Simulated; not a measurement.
# GaNHS (quartet): r2SCAN0, wB97M-V, B2PLYP, RPA-PBE over vertical spin and charge gaps and displaced geometries, cc-pVDZ

Aim: run GaNHS (quartet) with these functionals over vertical spin and charge gaps and displaced geometries, and hold them against the top wave-function level at the same points.

Program: an electronic-structure code, Gaussian basis. Level of theory: cc-pVDZ, all electrons in the functionals, frozen cores in the correlation of double hybrids and RPA. These are calculated values, not measurements.

Plan: r2SCAN0, wB97M-V, B2PLYP, RPA-PBE, at charge 0, quartet; charge 0, doublet; charge 0, sextet; charge 1, triplet; charge 1, quintet; displaced geometry v1; displaced geometry v2 (not every functional at every point).

26 further runs of the same task are left out: 7 for a known fault of the program, 10 that didn't finish, 9 set aside as unsound or not needed. Runs told in other sessions of the task aren't counted.

## Step 1: The system

The geometry is a PBE0/def2-TZVP stationary point (not a proven minimum). No spin-orbit coupling is included. The filled d shell of Ga may be among the frozen orbitals whatever the setting's name suggests.

4 atoms, charge 0, spin multiplicity 4.

Atoms are counted from 1 here; the program's logs count them from 0.

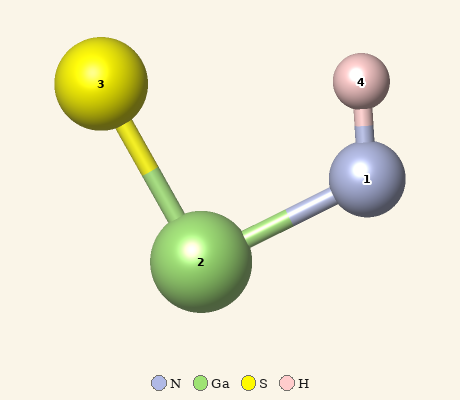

The structure; nitrogen light blue, gallium green, sulfur yellow, hydrogen pink; atoms are numbered from 1 in the order of the file.

No dispersion term is added; wB97M-V holds VV10 nonlocal correlation.

The geometry shown and the zero of energy belong to the point charge 0, quartet. The yardstick, UCCSD(T), and other wave-function levels (R restricted, U unrestricted, valence and pair active spaces) come from earlier runs.

## Step 2: r2SCAN0, charge 0, quartet

The input, in.yaml:

```yaml
crystal:
  periodic: [false, false, false]
  atoms:
    - {symbol: N, position_ang: [0.000000, -1.403476, 1.173608]}
    - {symbol: Ga, position_ang: [0.000000, 0.426448, 0.478262]}
    - {symbol: S, position_ang: [0.000000, -0.247562, -1.566231]}
    - {symbol: H, position_ang: [0.000000, -2.120276, 0.433493]}
basis:
  gaussian: {orbitals: cc-pVDZ}
magnetization: {spin_polarized: true, initial_magnetization: 3}
hamiltonian: {xc: {name: r2SCAN0}}
```

The run is started by

```bash
$ dft run in.yaml --threads 1 --pin off --events-out ev --progress --plain --max-ram 2393MiB
```

Log, shortened:

```text
Functional definition: r2SCAN0
  name "r2SCAN0"
  cite "Bursch, Neugebauer, Ehlert & Grimme, J. Chem. Phys. 156, 134105 (2022) doi:10.1063/5.0086040"
  cite "Furness, Kaplan, Ning, Perdew & Sun, J. Phys. Chem. Lett. 11, 8208 (2020) doi:10.1021/acs.jpclett.0c02405"
  cite "Furness, Kaplan, Ning, Perdew & Sun, J. Phys. Chem. Lett. 11, 9248 (2020) doi:10.1021/acs.jpclett.0c03077"
  parent r2scan
[...]
698 factors; integrals over basis functions are off by at most 1.3e-3 eV
[...]
mean field -64713.26967926 eV, -2378.1687964830 hartree, gradient 1.2e-5 eV, S^2 3.780604; 3 other end points of the search recorded, 0 dependent functions left out
reference -64713.26968829 eV, -2378.1687968149 hartree; 29, 26 occupied and 35, 38 virtual orbitals, 698 factors
Total energy: -64713.26968829 eV, -2378.1687968149 hartree
```

It took 24 s on 1 thread of Arm Neoverse N1, shared host.

From the report: ⟨S²⟩ of the determinant 3.781 (pure quartet: 3.75).

## Step 3: r2SCAN0, charge 0, sextet

in.yaml, as its differences from that of step 2:

```diff
@@ -9,3 +9,3 @@
   gaussian: {orbitals: cc-pVDZ}
-magnetization: {spin_polarized: true, initial_magnetization: 3}
+magnetization: {spin_polarized: true, initial_magnetization: 5}
 hamiltonian: {xc: {name: r2SCAN0}}
```

Launched as before.

Log, shortened:

```text
Functional definition: r2SCAN0
  name "r2SCAN0"
  cite "Bursch, Neugebauer, Ehlert & Grimme, J. Chem. Phys. 156, 134105 (2022) doi:10.1063/5.0086040"
  cite "Furness, Kaplan, Ning, Perdew & Sun, J. Phys. Chem. Lett. 11, 8208 (2020) doi:10.1021/acs.jpclett.0c02405"
  cite "Furness, Kaplan, Ning, Perdew & Sun, J. Phys. Chem. Lett. 11, 9248 (2020) doi:10.1021/acs.jpclett.0c03077"
  parent r2scan
[...]
698 factors; integrals over basis functions are off by at most 1.3e-3 eV
[...]
mean field -64709.53105202 eV, -2378.0314044662 hartree, gradient 1.3e-5 eV, S^2 8.770867; 1 other end points of the search recorded, 0 dependent functions left out
reference -64709.53106183 eV, -2378.0314048268 hartree; 30, 25 occupied and 34, 39 virtual orbitals, 698 factors
Total energy: -64709.53106183 eV, -2378.0314048268 hartree
```

It took 20 s on 1 thread of Arm Neoverse N1, shared host.

From the report: ⟨S²⟩ of the determinant 8.771 (pure sextet: 8.75).

From charge 0, quartet: +3.739 eV.

## Step 4: r2SCAN0, charge 1, triplet

in.yaml, as its differences from that of step 3:

```diff
@@ -9,3 +9,4 @@
   gaussian: {orbitals: cc-pVDZ}
-magnetization: {spin_polarized: true, initial_magnetization: 5}
+total_charge: 1
+magnetization: {spin_polarized: true, initial_magnetization: 2}
 hamiltonian: {xc: {name: r2SCAN0}}
```

The command is unchanged.

Log, shortened:

```text
Functional definition: r2SCAN0
  name "r2SCAN0"
  cite "Bursch, Neugebauer, Ehlert & Grimme, J. Chem. Phys. 156, 134105 (2022) doi:10.1063/5.0086040"
  cite "Furness, Kaplan, Ning, Perdew & Sun, J. Phys. Chem. Lett. 11, 8208 (2020) doi:10.1021/acs.jpclett.0c02405"
  cite "Furness, Kaplan, Ning, Perdew & Sun, J. Phys. Chem. Lett. 11, 9248 (2020) doi:10.1021/acs.jpclett.0c03077"
  parent r2scan
[...]
698 factors; integrals over basis functions are off by at most 1.3e-3 eV
[...]
mean field -64704.20465686 eV, -2377.8356630544 hartree, gradient 1.2e-5 eV, S^2 2.685793; 14 other end points of the search recorded, 0 dependent functions left out
reference -64704.20466613 eV, -2377.8356633950 hartree; 28, 26 occupied and 36, 38 virtual orbitals, 698 factors
Total energy: -64704.20466613 eV, -2377.8356633950 hartree
```

It took 2.9 min on 1 thread of Arm Neoverse N1, shared host.

From the report: ⟨S²⟩ of the determinant 2.686 (pure triplet: 2.00). The determinant of r2SCAN0 (⟨S²⟩ 2.69) is far from a pure spin state, so its energy mixes those of several spin states; that is harmless only where they are near-degenerate.

From charge 0, quartet: +9.065 eV.

## Step 5: r2SCAN0, charge 1, quintet

in.yaml, as its differences from that of step 4:

```diff
@@ -10,3 +10,3 @@
 total_charge: 1
-magnetization: {spin_polarized: true, initial_magnetization: 2}
+magnetization: {spin_polarized: true, initial_magnetization: 4}
 hamiltonian: {xc: {name: r2SCAN0}}
```

The command is unchanged.

Log, shortened:

```text
Functional definition: r2SCAN0
  name "r2SCAN0"
  cite "Bursch, Neugebauer, Ehlert & Grimme, J. Chem. Phys. 156, 134105 (2022) doi:10.1063/5.0086040"
  cite "Furness, Kaplan, Ning, Perdew & Sun, J. Phys. Chem. Lett. 11, 8208 (2020) doi:10.1021/acs.jpclett.0c02405"
  cite "Furness, Kaplan, Ning, Perdew & Sun, J. Phys. Chem. Lett. 11, 9248 (2020) doi:10.1021/acs.jpclett.0c03077"
  parent r2scan
[...]
698 factors; integrals over basis functions are off by at most 1.3e-3 eV
[...]
mean field -64704.06862212 eV, -2377.8306638700 hartree, gradient 3.7e-6 eV, S^2 6.024849; 2 other end points of the search recorded, 0 dependent functions left out
reference -64704.06863117 eV, -2377.8306642026 hartree; 29, 25 occupied and 35, 39 virtual orbitals, 698 factors
Total energy: -64704.06863117 eV, -2377.8306642026 hartree
```

Wall time 45 s (1 thread of Arm Neoverse N1, shared host).

From the report: ⟨S²⟩ of the determinant 6.025 (pure quintet: 6.00).

From charge 0, quartet: +9.201 eV.

## Step 6: wB97M-V, charge 0, quartet

in.yaml, as its differences from that of step 5:

```diff
@@ -9,4 +9,4 @@
   gaussian: {orbitals: cc-pVDZ}
-total_charge: 1
-magnetization: {spin_polarized: true, initial_magnetization: 4}
-hamiltonian: {xc: {name: r2SCAN0}}
+magnetization: {spin_polarized: true, initial_magnetization: 3}
+hamiltonian: {xc: {name: wB97M-V}}
+output: {orbitals: {seedname: orbitals}}
```

Same command.

Log, shortened:

```text
Functional definition: wB97M-V
  name "wB97M-V"
  cite "Mardirossian & Head-Gordon, J. Chem. Phys. 144, 214110 (2016) doi:10.1063/1.4952647"
  cite "Becke, J. Chem. Phys. 107, 8554 (1997) doi:10.1063/1.475007"
  cite "Vydrov & Van Voorhis, J. Chem. Phys. 133, 244103 (2010) doi:10.1063/1.3521275"
  # Of w^i u^j: cxij and so on, Table III.
[...]
  gx(w, u) = 1 - cx + cx01*u + cx10*w
[...]
698 factors; integrals over basis functions are off by at most 1.3e-3 eV
182 factors; integrals over basis functions are off by at most 6.6e-6 eV
[...]
mean field -64711.94209691 eV, -2378.1200087315 hartree, gradient 1.7e-5 eV, S^2 3.774027; 4 other end points of the search recorded, 0 dependent functions left out
reference -64711.94213261 eV, -2378.1200100437 hartree; 29, 26 occupied and 35, 38 virtual orbitals, 698 factors
Total energy: -64711.94213261 eV, -2378.1200100437 hartree
```

Wall time 54 s (1 thread of Arm Neoverse N1, shared host); peak memory 0.31 GiB.

From the report: ⟨S²⟩ of the determinant 3.774 (pure quartet: 3.75).

## Step 7: wB97M-V, charge 0, doublet

in.yaml, as its differences from that of step 6:

```diff
@@ -9,3 +9,3 @@
   gaussian: {orbitals: cc-pVDZ}
-magnetization: {spin_polarized: true, initial_magnetization: 3}
+magnetization: {spin_polarized: true, initial_magnetization: 1}
 hamiltonian: {xc: {name: wB97M-V}}
```

Launched as before.

Log, shortened:

```text
Functional definition: wB97M-V
  name "wB97M-V"
  cite "Mardirossian & Head-Gordon, J. Chem. Phys. 144, 214110 (2016) doi:10.1063/1.4952647"
  cite "Becke, J. Chem. Phys. 107, 8554 (1997) doi:10.1063/1.475007"
  cite "Vydrov & Van Voorhis, J. Chem. Phys. 133, 244103 (2010) doi:10.1063/1.3521275"
  # Of w^i u^j: cxij and so on, Table III.
[...]
  gx(w, u) = 1 - cx + cx01*u + cx10*w
[...]
698 factors; integrals over basis functions are off by at most 1.3e-3 eV
182 factors; integrals over basis functions are off by at most 6.6e-6 eV
[...]
mean field -64711.86226533 eV, -2378.1170749752 hartree, gradient 1.0e-5 eV, S^2 1.681915; 13 other end points of the search recorded, 0 dependent functions left out
reference -64711.86230105 eV, -2378.1170762879 hartree; 28, 27 occupied and 36, 37 virtual orbitals, 698 factors
Total energy: -64711.86230105 eV, -2378.1170762879 hartree
```

Run time: 3.1 min. Hardware: 1 thread of Arm Neoverse N1, shared host; peak memory 0.33 GiB.

From the report: ⟨S²⟩ of the determinant 1.682 (pure doublet: 0.75). The determinant of wB97M-V (⟨S²⟩ 1.68) is far from a pure spin state, so its energy mixes those of several spin states; that is harmless only where they are near-degenerate.

From charge 0, quartet: +0.080 eV.

## Step 8: wB97M-V, charge 0, sextet

in.yaml, as its differences from that of step 7:

```diff
@@ -9,4 +9,4 @@
   gaussian: {orbitals: cc-pVDZ}
-magnetization: {spin_polarized: true, initial_magnetization: 1}
+magnetization: {spin_polarized: true, initial_magnetization: 5}
 hamiltonian: {xc: {name: wB97M-V}}
-output: {orbitals: {seedname: orbitals}}
+output: {forces: true, orbitals: {seedname: orbitals}}
```

The command is unchanged.

Log:

```text
Functional definition: wB97M-V
  name "wB97M-V"
  cite "Mardirossian & Head-Gordon, J. Chem. Phys. 144, 214110 (2016) doi:10.1063/1.4952647"
  cite "Becke, J. Chem. Phys. 107, 8554 (1997) doi:10.1063/1.475007"
  cite "Vydrov & Van Voorhis, J. Chem. Phys. 133, 244103 (2010) doi:10.1063/1.3521275"
  # Of w^i u^j: cxij and so on, Table III.
  parameter omega = 0.3/bohr
  parameter cx = 0.15
  parameter cx01 = 1.007
  parameter cx10 = 0.259
  parameter css00 = 0.443
  parameter css04 = -1.437
  parameter css10 = -4.535
  parameter css20 = -3.390
  parameter css43 = 4.278
  parameter cos00 = 1.000
  parameter cos10 = 1.358
  parameter cos20 = 2.924
  parameter cos21 = -8.812
  parameter cos60 = -1.390
  parameter cos61 = 9.142
  parameter b = 6.0
  parameter c = 0.01
  gx(w, u) = 1 - cx + cx01*u + cx10*w
  gss(w, u) = css00 + css04*u^4 + css10*w + css20*w^2 + css43*w^4*u^3
  gos(w, u) = cos00 + cos10*w + (cos20 + cos21*u)*w^2 + (cos60 + cos61*u)*w^6
  exchange = spin_sum(e_x_unif_sr(omega)*gx(b97_w, b97_u_x)) + cx*exact_x_sr(omega) + exact_x_lr(omega)
  correlation = spin_sum(e_c_pw_mod_same_spin*gss(b97_w, b97_u_same))
      + integral(e_c_pw_mod_opposite_spin*gos(b97_w_opposite, b97_u_opposite)) + vv10(b, c)
698 factors; integrals over basis functions are off by at most 1.3e-3 eV
182 factors; integrals over basis functions are off by at most 6.6e-6 eV
mean field evaluation 1: about -64705.6988 eV, gradient 1.8e1 eV
mean field evaluation 2: about -64705.6323 eV, gradient 2.1e1 eV
mean field evaluation 4: about -64707.8342 eV, gradient 9.7e-1 eV
mean field evaluation 8: about -64707.9133 eV, gradient 1.9e-1 eV
mean field evaluation 16: about -64707.9164 eV, gradient 2.5e-3 eV
mean field evaluation 32: about -64707.6840 eV, gradient 2.1e0 eV
mean field -64707.91637031 eV, -2377.9720660079 hartree, gradient 1.6e-5 eV, S^2 8.764092; 1 other end points of the search recorded, 0 dependent functions left out
the calculation of the forces begins
reference -64707.91640407 eV, -2377.9720672486 hartree; 30, 25 occupied and 34, 39 virtual orbitals, 698 factors
Total energy: -64707.91640407 eV, -2377.9720672486 hartree
Atom 0 at     0.000000    -1.403476     1.173608 Å, force     0.000000    -1.530995     0.285205 eV/Å
Atom 1 at     0.000000     0.426448     0.478262 Å, force     0.000000     3.227542     2.050689 eV/Å
Atom 2 at     0.000000    -0.247562    -1.566231 Å, force    -0.000000    -1.001554    -2.356345 eV/Å
Atom 3 at     0.000000    -2.120276     0.433493 Å, force     0.000000    -0.694993     0.020452 eV/Å
Dipole moment:    -0.000000    -0.493203    -0.070555 e Å
```

It took 47 s on 1 thread of Arm Neoverse N1, shared host; peak memory 0.31 GiB.

From the report: ⟨S²⟩ of the determinant 8.764 (pure sextet: 8.75).

From charge 0, quartet: +4.026 eV.

## Step 9: wB97M-V, charge 1, triplet

in.yaml, as its differences from that of step 8:

```diff
@@ -9,4 +9,5 @@
   gaussian: {orbitals: cc-pVDZ}
-magnetization: {spin_polarized: true, initial_magnetization: 5}
+total_charge: 1
+magnetization: {spin_polarized: true, initial_magnetization: 2}
 hamiltonian: {xc: {name: wB97M-V}}
-output: {forces: true, orbitals: {seedname: orbitals}}
+output: {orbitals: {seedname: orbitals}}
```

Same command.

Log, shortened:

```text
Functional definition: wB97M-V
  name "wB97M-V"
  cite "Mardirossian & Head-Gordon, J. Chem. Phys. 144, 214110 (2016) doi:10.1063/1.4952647"
  cite "Becke, J. Chem. Phys. 107, 8554 (1997) doi:10.1063/1.475007"
  cite "Vydrov & Van Voorhis, J. Chem. Phys. 133, 244103 (2010) doi:10.1063/1.3521275"
  # Of w^i u^j: cxij and so on, Table III.
[...]
  gx(w, u) = 1 - cx + cx01*u + cx10*w
[...]
698 factors; integrals over basis functions are off by at most 1.3e-3 eV
182 factors; integrals over basis functions are off by at most 6.6e-6 eV
[...]
mean field -64702.91996584 eV, -2377.7884515303 hartree, gradient 5.6e-6 eV, S^2 2.565009; 6 other end points of the search recorded, 0 dependent functions left out
reference -64702.92000221 eV, -2377.7884528667 hartree; 28, 26 occupied and 36, 38 virtual orbitals, 698 factors
Total energy: -64702.92000221 eV, -2377.7884528667 hartree
```

It took 2.4 min on 1 thread of Arm Neoverse N1, shared host; peak memory 0.32 GiB.

From the report: ⟨S²⟩ of the determinant 2.565 (pure triplet: 2.00). The determinant of wB97M-V (⟨S²⟩ 2.57) is far from a pure spin state, so its energy mixes those of several spin states; that is harmless only where they are near-degenerate.

From charge 0, quartet: +9.022 eV.

## Step 10: wB97M-V, charge 1, quintet

in.yaml, as its differences from that of step 9:

```diff
@@ -10,3 +10,3 @@
 total_charge: 1
-magnetization: {spin_polarized: true, initial_magnetization: 2}
+magnetization: {spin_polarized: true, initial_magnetization: 4}
 hamiltonian: {xc: {name: wB97M-V}}
```

The command is unchanged.

Log, shortened:

```text
Functional definition: wB97M-V
  name "wB97M-V"
  cite "Mardirossian & Head-Gordon, J. Chem. Phys. 144, 214110 (2016) doi:10.1063/1.4952647"
  cite "Becke, J. Chem. Phys. 107, 8554 (1997) doi:10.1063/1.475007"
  cite "Vydrov & Van Voorhis, J. Chem. Phys. 133, 244103 (2010) doi:10.1063/1.3521275"
  # Of w^i u^j: cxij and so on, Table III.
[...]
  gx(w, u) = 1 - cx + cx01*u + cx10*w
[...]
698 factors; integrals over basis functions are off by at most 1.3e-3 eV
182 factors; integrals over basis functions are off by at most 6.6e-6 eV
[...]
mean field -64702.74743963 eV, -2377.7821113091 hartree, gradient 5.1e-6 eV, S^2 6.018726; 4 other end points of the search recorded, 0 dependent functions left out
reference -64702.74747499 eV, -2377.7821126086 hartree; 29, 25 occupied and 35, 39 virtual orbitals, 698 factors
Total energy: -64702.74747499 eV, -2377.7821126086 hartree
```

Run time: 85 s. Hardware: 1 thread of Arm Neoverse N1, shared host; peak memory 0.32 GiB.

From the report: ⟨S²⟩ of the determinant 6.019 (pure quintet: 6.00).

From charge 0, quartet: +9.195 eV.

(Continued in part 2 of 3.)
